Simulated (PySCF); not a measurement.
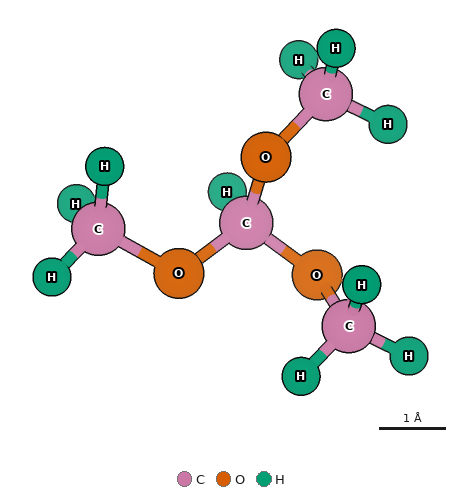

Figure 1. The structure (ball-and-stick view, seen on its broad side). Bond lengths as drawn: C–H 1.09 to 1.26 Å and C–O 1.38 to 1.42 Å.

**Single-point calculation, with input and output: C₄H₁₀O₃**

The run: single-point calculation of C₄H₁₀O₃, SMILES COC(OC)OC. Method and program: r2SCAN/6-31G*, RKS (PySCF 2.14.0).

A bond length was changed on purpose from its optimised value.

The input (input.py)
```python
from pyscf import gto, dft

system = gto.M(
    atom=[
    ('C', (1.403538, 0.887519, 1.768958)),
    ('O', (1.436878, 0.274229, 0.497328)),
    ('C', (0.335398, -0.511311, 0.214508)),
    ('O', (0.556238, -1.242441, -0.931282)),
    ('C', (0.888328, -0.459271, -2.073252)),
    ('O', (-0.791672, 0.317929, 0.126388)),
    ('C', (-2.008132, -0.387571, 0.019628)),
    ('H', (1.335958, 0.132629, 2.560758)),
    ('H', (2.339418, 1.433939, 1.857248)),
    ('H', (0.431980, 1.678510, 1.862220)),
    ('H', (0.168968, -1.272701, 1.011078)),
    ('H', (0.141968, 0.322199, -2.233112)),
    ('H', (1.871098, -0.002491, -1.949192)),
    ('H', (0.895328, -1.153011, -2.910192)),
    ('H', (-2.787242, 0.367329, -0.057032)),
    ('H', (-2.017412, -1.027921, -0.866772)),
    ('H', (-2.173492, -1.007981, 0.908138)),
],
    verbose=4,
    basis='6-31g*',
    spin=0,
    max_memory=1860,
    charge=0,
)

calc0 = dft.RKS(system, xc='r2scan')
calc0.conv_tol = 1e-10
calc0.grids.level = 5
calc0.kernel()
if not calc0.converged:
    calc0 = calc0.newton().run(calc0.mo_coeff, calc0.mo_occ)

e_tot = calc0.e_tot
print('E(%s) = %.9f' % ('R2SCAN', e_tot))
```

Launched with:
```bash
OMP_NUM_THREADS=1 python input.py
```

What the program printed
```
PySCF version 2.14.0

[INPUT] num. atoms = 17
[INPUT] num. electrons = 58
[INPUT] charge = 0
[INPUT] spin (= nelec alpha-beta = 2S) = 0
[INPUT] symmetry False subgroup None
[INPUT] Mole.unit = angstrom
[INPUT] Symbol           X                Y                Z      unit          X                Y                Z       unit  Magmom
[INPUT]  1 C      1.403538000000   0.887519000000   1.768958000000 AA    2.652302425420   1.677167840348   3.342846145858 Bohr   0.0
[INPUT]  2 O      1.436878000000   0.274229000000   0.497328000000 AA    2.715305894413   0.518217705413   0.939813714078 Bohr   0.0
[INPUT]  3 C      0.335398000000  -0.511311000000   0.214508000000 AA    0.633810362727  -0.966237754477   0.405361371528 Bohr   0.0
[INPUT]  4 O      0.556238000000  -1.242441000000  -0.931282000000 AA    1.051137480076  -2.347873215931  -1.759867924737 Bohr   0.0
[INPUT]  5 C      0.888328000000  -0.459271000000  -2.073252000000 AA    1.678696628783  -0.867896406955  -3.917878467207 Bohr   0.0
[INPUT]  6 O     -0.791672000000   0.317929000000   0.126388000000 AA   -1.496043260487   0.600798737057   0.238838705432 Bohr   0.0
[INPUT]  7 C     -2.008132000000  -0.387571000000   0.019628000000 AA   -3.794819501975  -0.732403043824   0.037091544373 Bohr   0.0
[INPUT]  8 H      1.335958000000   0.132629000000   2.560758000000 AA    2.524594733922   0.250632486175   4.839131291289 Bohr   0.0
[INPUT]  9 H      2.339418000000   1.433939000000   1.857248000000 AA    4.420859310878   2.709751989333   3.509690065396 Bohr   0.0
[INPUT] 10 H      0.431980000000   1.678510000000   1.862220000000 AA    0.816323891290   3.171924197344   3.519085783688 Bohr   0.0
[INPUT] 11 H      0.168968000000  -1.272701000000   1.011078000000 AA    0.319303243816  -2.405056328460   1.910660510573 Bohr   0.0
[INPUT] 12 H      0.141968000000   0.322199000000  -2.233112000000 AA    0.268280638452   0.608867867609  -4.219970085480 Bohr   0.0
[INPUT] 13 H      1.871098000000  -0.002491000000  -1.949192000000 AA    3.535862772221  -0.004707307776  -3.683439044193 Bohr   0.0
[INPUT] 14 H      0.895328000000  -1.153011000000  -2.910192000000 AA    1.691924711655  -2.178875008611  -5.499465849900 Bohr   0.0
[INPUT] 15 H     -2.787242000000   0.367329000000  -0.057032000000 AA   -5.267124022885   0.694151207610  -0.107774860336 Bohr   0.0
[INPUT] 16 H     -2.017412000000  -1.027921000000  -0.866772000000 AA   -3.812356160411  -1.942489167689  -1.637961692442 Bohr   0.0
[INPUT] 17 H     -2.173492000000  -1.007981000000   0.908138000000 AA   -4.107304613933  -1.904808028765   1.716132103310 Bohr   0.0

nuclear repulsion = 353.281783858036
number of shells = 62
number of NR pGTOs = 229
number of NR cGTOs = 118
basis = 6-31g*
ecp = {}

******** <class 'pyscf.dft.rks.RKS'> ********
method = RKS
initial guess = minao
damping factor = 0
level_shift factor = 0
DIIS = <class 'pyscf.scf.diis.CDIIS'>
diis_start_cycle = 1
diis_space = 8
diis_damp = 0
SCF conv_tol = 1e-10
SCF conv_tol_grad = None
SCF max_cycles = 50
direct_scf = True
direct_scf_tol = 1e-13
XC library pyscf.dft.libxc version 7.0.0
    S. Lehtola, C. Steigemann, M. J.T. Oliveira, and M. A.L. Marques.,  SoftwareX 7, 1–5 (2018)
XC functionals = r2scan
    J. W. Furness, A. D. Kaplan, J. Ning, J. P. Perdew, and J. Sun.,  J. Phys. Chem. Lett. 11, 8208-8215 (2020)
    J. W. Furness, A. D. Kaplan, J. Ning, J. P. Perdew, and J. Sun.,  J. Phys. Chem. Lett. 11, 9248-9248 (2020)
    J. W. Furness, A. D. Kaplan, J. Ning, J. P. Perdew, and J. Sun.,  J. Phys. Chem. Lett. 11, 8208-8215 (2020)
    J. W. Furness, A. D. Kaplan, J. Ning, J. P. Perdew, and J. Sun.,  J. Phys. Chem. Lett. 11, 9248-9248 (2020)
radial grids:
    Treutler-Ahlrichs [JCP 102, 346 (1995); DOI:10.1063/1.469408] (M4) radial grids

becke partition: Becke, JCP 88, 2547 (1988); DOI:10.1063/1.454033
pruning grids: <function nwchem_prune>
grids dens level: 5
symmetrized grids: False
atomic radii adjust function: <function treutler_atomic_radii_adjust>
small_rho_cutoff = 0
Set gradient conv threshold to 1e-05
Initial guess from minao.
tot grids = 536248
init E= -384.404954516963
  HOMO = -0.339735326309583  LUMO = 0.0220557976728077  gap/eV = 9.84484
cycle= 1 E= -383.688644515122  delta_E= 0.716  |g|= 0.907  |ddm|= 3.63
  HOMO = -0.103595430354345  LUMO = 0.096479187425468  gap/eV = 5.44431
cycle= 2 E= -383.438991422504  delta_E= 0.25  |g|= 1.46  |ddm|= 2.03
  HOMO = -0.229284292021007  LUMO = 0.0860966907807215  gap/eV = 8.58195
cycle= 3 E= -383.842840627674  delta_E= -0.404  |g|= 0.098  |ddm|= 1.37
  HOMO = -0.230374702181417  LUMO = 0.0794393964455549  gap/eV = 8.43047
cycle= 4 E= -383.844452304116  delta_E= -0.00161  |g|= 0.0484  |ddm|= 0.108
  HOMO = -0.229766860103946  LUMO = 0.0805057641207347  gap/eV = 8.44295
cycle= 5 E= -383.844933880424  delta_E= -0.000482  |g|= 0.0139  |ddm|= 0.0454
  HOMO = -0.229636328708068  LUMO = 0.0807910206049414  gap/eV = 8.44716
cycle= 6 E= -383.844964108211  delta_E= -3.02e-05  |g|= 0.00537  |ddm|= 0.0142
  HOMO = -0.229803292851871  LUMO = 0.0805871588675915  gap/eV = 8.44615
cycle= 7 E= -383.844970264098  delta_E= -6.16e-06  |g|= 0.000629  |ddm|= 0.00455
  HOMO = -0.229874598571779  LUMO = 0.0805765690136155  gap/eV = 8.44781
cycle= 8 E= -383.844970341827  delta_E= -7.77e-08  |g|= 0.000247  |ddm|= 0.000816
  HOMO = -0.229862458370487  LUMO = 0.0805759186531234  gap/eV = 8.44746
cycle= 9 E= -383.844970353824  delta_E= -1.2e-08  |g|= 6.82e-05  |ddm|= 0.00023
  HOMO = -0.229863480647934  LUMO = 0.0805751811517017  gap/eV = 8.44747
cycle= 10 E= -383.844970354543  delta_E= -7.18e-10  |g|= 2.99e-05  |ddm|= 7.38e-05
  HOMO = -0.229865392894554  LUMO = 0.0805738105594673  gap/eV = 8.44748
cycle= 11 E= -383.844970354717  delta_E= -1.74e-10  |g|= 5.24e-06  |ddm|= 3.09e-05
  HOMO = -0.229865194275162  LUMO = 0.0805737138707685  gap/eV = 8.44747
cycle= 12 E= -383.84497035472  delta_E= -3.18e-12  |g|= 6.11e-07  |ddm|= 5.87e-06
  HOMO = -0.229865312014204  LUMO = 0.0805736418112772  gap/eV = 8.44747
```

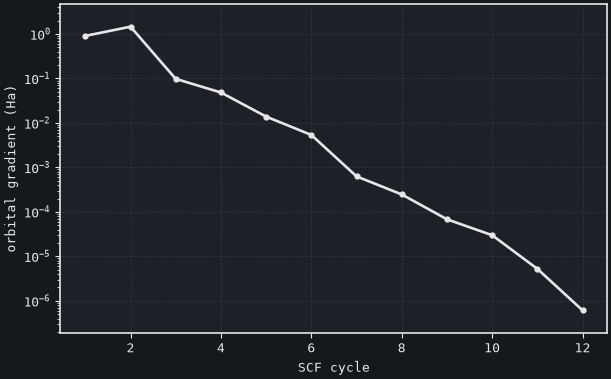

Figure 2. Convergence of the self-consistent field: orbital gradient against the SCF cycle. The residual falls almost steadily, with no more than small rises.

```
Extra cycle  E= -383.844970354717  delta_E= 2.27e-12  |g|= 7.94e-07  |ddm|= 1.19e-06
converged SCF energy = -383.844970354717
E(R2SCAN) = -383.844970355
```

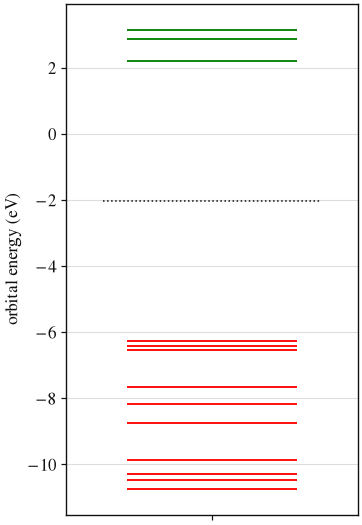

Figure 3. Orbital energies near the frontier; the dotted line parts filled from empty levels, and levels within 0.02 eV of each other stand side by side. Highest filled −6.25 eV, lowest empty 2.19 eV, 8.44 eV apart.

Results in brief

- outcome: converged
- total energy: −383.844970 hartree
- basis functions: 118
- HOMO: −6.25 eV
- LUMO: 2.19 eV
- dipole moment: 1.00 D
- hardware: 1 thread of Intel Xeon @ 2.70GHz, 189 GiB of memory available, shared host
- wall time: 1.7 min
- peak memory: 0.74 GiB
